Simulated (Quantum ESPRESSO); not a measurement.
The O K edge of atom 2 in IrO3 (Pm-3m), with 2 Ir at 1.90 Å (linear, site symmetry 4/mmm), was computed in 2 ways: excited-electron core hole (neutral cell) and no core hole. Program and functional: Quantum ESPRESSO XSpectra, PBEsol, without spin-orbit coupling, Lorentzian half width 0.3 eV up to 4 eV, rising linearly to 2.5 eV at 25 eV; cells of 4 and 16 atoms (the run without a hole in the smaller).

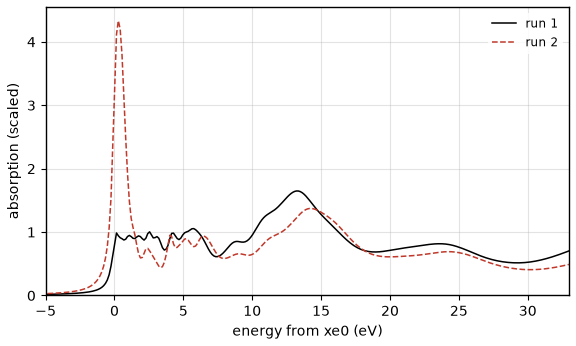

Each run is counted from its own lowest empty level or Fermi level and scaled to a mean of 1 over its first 20 eV.

Which run is which?

Run 1: excited-electron core hole (neutral cell) (area from −2 to 6 eV 5.9, main maxima 0.1 eV (0.99), 2.5 eV (1.00), 5.8 eV (1.05) and 13.2 eV (1.65)). Run 2: no core hole (area from −2 to 6 eV 8.6, main maxima 0.3 eV (4.33), 4.0 eV (0.95), 6.4 eV (0.94) and 14.3 eV (1.37)). With each curve scaled to its own mean, the area from −2 to 6 eV with the hole is 5.9 against 8.6, and the centre of weight from −1 to 20 eV moves by +1.5 eV (first and strongest maxima below 20 eV: 0.3 eV (4.33), 4.0 eV (0.95) and 14.3 eV (1.37) without the hole, 0.1 eV (0.99), 2.5 eV (1.00), 5.8 eV (1.05) and 13.2 eV (1.65) with it): the near-edge weight falls against the higher-lying part.

Wall times in the study that this comes from, which may hold more runs than are used here (PBEsol, IrO3, cutoff 50 Ry), on shared hosts:

| program | run | atoms | k-mesh | core hole | hardware | wall time |
| --- | --- | --- | --- | --- | --- | --- |
| Quantum ESPRESSO's pw.x | SCF | 4 | 7×7×7 | – | 4 MPI ranks of Arm Neoverse V1 | 20 s |
| Quantum ESPRESSO's xspectra.x | a stored spectrum broadened anew | 4 | 8×8×8 | – | 1 thread of Arm Neoverse V1 | 9.7 s |
| Quantum ESPRESSO's pw.x | SCF | 16 | 5×5×5 | XCH | 4 MPI ranks of Arm Neoverse V1 | 3 min |
| Quantum ESPRESSO's xspectra.x | a stored spectrum broadened anew | 16 | 6×6×6 | XCH | 1 thread of Arm Neoverse V1 | 5.6 s |

Each time is that of one step. Some steps read the files of earlier runs, which need not all be listed here.

[Hosts, paths, dates, database ids (printed as entryN), source tags and the programs' standing remarks are cut or masked in the printed files.]

[Lists of maxima count a maximum above −3 eV only where it reaches 4 % of the highest in the window and stands out from its surroundings by 2 % of it (1.5 % where it reaches 55 %); shoulders and weaker maxima are passed over, and of the rest the first, up to two pre-edge ones and the few strongest are named.]

[This study's Quantum ESPRESSO runs used version 7.5.]
